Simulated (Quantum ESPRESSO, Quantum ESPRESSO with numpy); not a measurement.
# GaN: |S| of holes against n = N_ionised, fitted and tested on a withheld row

System: GaN, 1 Ga and 1 N in the cell, space group F-43m. Cell as run: a = 3.149, b = 3.149, c = 3.149 Å, angles 60.0, 60.0, 60.0°, 2 atoms. From the study “What limits the mobility in GaN”.

Method: DFT LDA, scalar-relativistic, plane waves, PseudoDojo norm-conserving pseudopotentials (Quantum ESPRESSO 7.5). Settings shared by all rows: cutoff 84 Ry, fixed occupations. The relaxation-time mobilities include in-scattering, computed again from the inputs after a first pass without it. The continuum model cannot tell whether a carrier traps itself on a few atoms, as holes do in many halides and oxides. Two models stand side by side: the polaron model dresses the carrier and counts polar modes alone, while the relaxation-time model keeps the bare mass and adds acoustic and impurity scattering, so their mobilities need not agree. Hellwarth's formula also reads low where kT is well under the phonon energy, by about 3kT/2ħω. These are closed-form models on parabolic, isotropic bands, good for trends.

Parabolic valleys; elastic rates added, polar scattering with in-scattering (Rode's ladder).

Computed values, one withheld:

```csv
n = N_ionised (cm⁻³),|S| of holes (μV/K)
1.000e15,1176
1.000e16,979
1.000e17,787
1.000e18,?
1.000e19,414
1.000e20,210
```

Fit the rows given and predict the |S| of holes at n = N_ionised = 1.000e18 cm⁻³.

**Law.** For a non-degenerate semiconductor the Seebeck coefficient moves by (k/e) ln 10 = 198 μV/K for each decade of carriers, a straight line in log10 n. Only rows with |S| over 200 μV/K (a picked bound, near the onset of degeneracy) and past any maximum of |S| are used. In symbols, S = c0 + c1 log10 n, with |S| of holes in μV/K.

**Fit.** Least squares on 5 rows: the means are 17.4 for log10 n and 713.2 for the value; the sums about the means are Sxx = 17.2 and Sxy = -3299.4. So c1 = Sxy/Sxx = -191.83 and c0 = 713.2 − c1 × 17.4 = 4050.97.

```csv
n = N_ionised (cm⁻³),log10 n,computed,fit,computed − fit
1.000e15,15,1176,1173.5,2.5
1.000e16,16,979,981.7,-2.7
1.000e17,17,787,789.9,-2.9
1.000e19,19,414,406.2,7.8
1.000e20,20,210,214.4,-4.4
```

The slope is -192 μV/K a decade, 97 % of the non-degenerate 198.

**Prediction.** At n = N_ionised = 1.000e18 cm⁻³, log10 n = 18, so the law predicts 598.0 μV/K. The computed value is 602 μV/K, 4.0 above the prediction (0.7 % of it). The row lies between fitted rows, so this is an interpolation. The miss is about equal to the rms residual of the fit, 4.5.

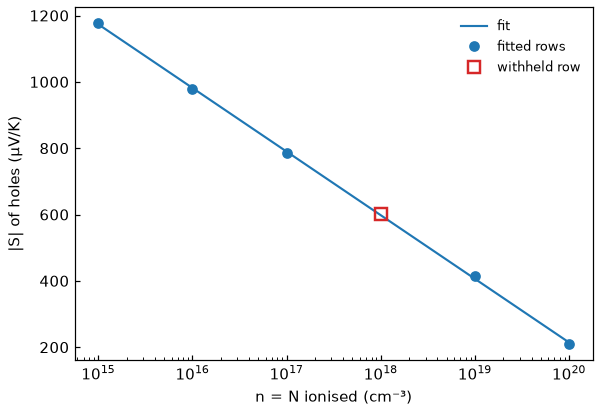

The rows, the fitted law and the withheld row.

Wall times in the study that this comes from, which may hold more runs than are used here (LDA, GaN, 2 atoms, cutoff 84 Ry), on shared hosts:

| program | run | k-mesh | dense mesh | hardware | runs | wall time |
| --- | --- | --- | --- | --- | --- | --- |
| Quantum ESPRESSO's pw.x | SCF | 8×8×8 | – | 4 MPI ranks of Arm Neoverse V1 | 5 | 3.5 to 8.2 s each |
| Quantum ESPRESSO's pw.x | cell relaxation | 10×10×10 | – | 4 MPI ranks of Arm Neoverse V1 | 1 | 25 s |
| Quantum ESPRESSO's pw.x | SCF | 10×10×10 | – | 4 MPI ranks of Arm Neoverse V1 | 1 | 7.1 s |
| Quantum ESPRESSO's pw.x | states at fixed density | 22×22×22 | 22×22×22 | 4 MPI ranks of Arm Neoverse V1 | 1 | 26 s |
| Quantum ESPRESSO's pw.x | bands at fixed density | – | – | 4 MPI ranks of Arm Neoverse V1 | 8 | 1.1 to 9.6 s each |
| Quantum ESPRESSO's pw.x | relaxation of atoms | 8×8×8 | – | 4 MPI ranks of Arm Neoverse V1 | 2 | 22 s each |
| Quantum ESPRESSO's ph.x | phonons by linear response | 10×10×10 | – | 4 MPI ranks of Arm Neoverse V1 | 1 | 2 min |
| Quantum ESPRESSO's dynmat.x | zone-centre modes, IR and Raman | 10×10×10 | – | 1 thread of Arm Neoverse V1 | 2 | 0.45 s each |

Each time is that of one step. Some steps read the files of earlier runs, which need not all be listed here.

[Launcher and loader lines and one remark on files are left out of these logs.]

[Logs are printed without paths, hosts, clocks, repeated set-up lines and the standing remarks that a program may print on its own settings, such as how far it seeks lower states.]

[Hosts, paths, dates, database ids (printed as entryN), source tags and the programs' standing remarks are cut or masked in the printed files.]
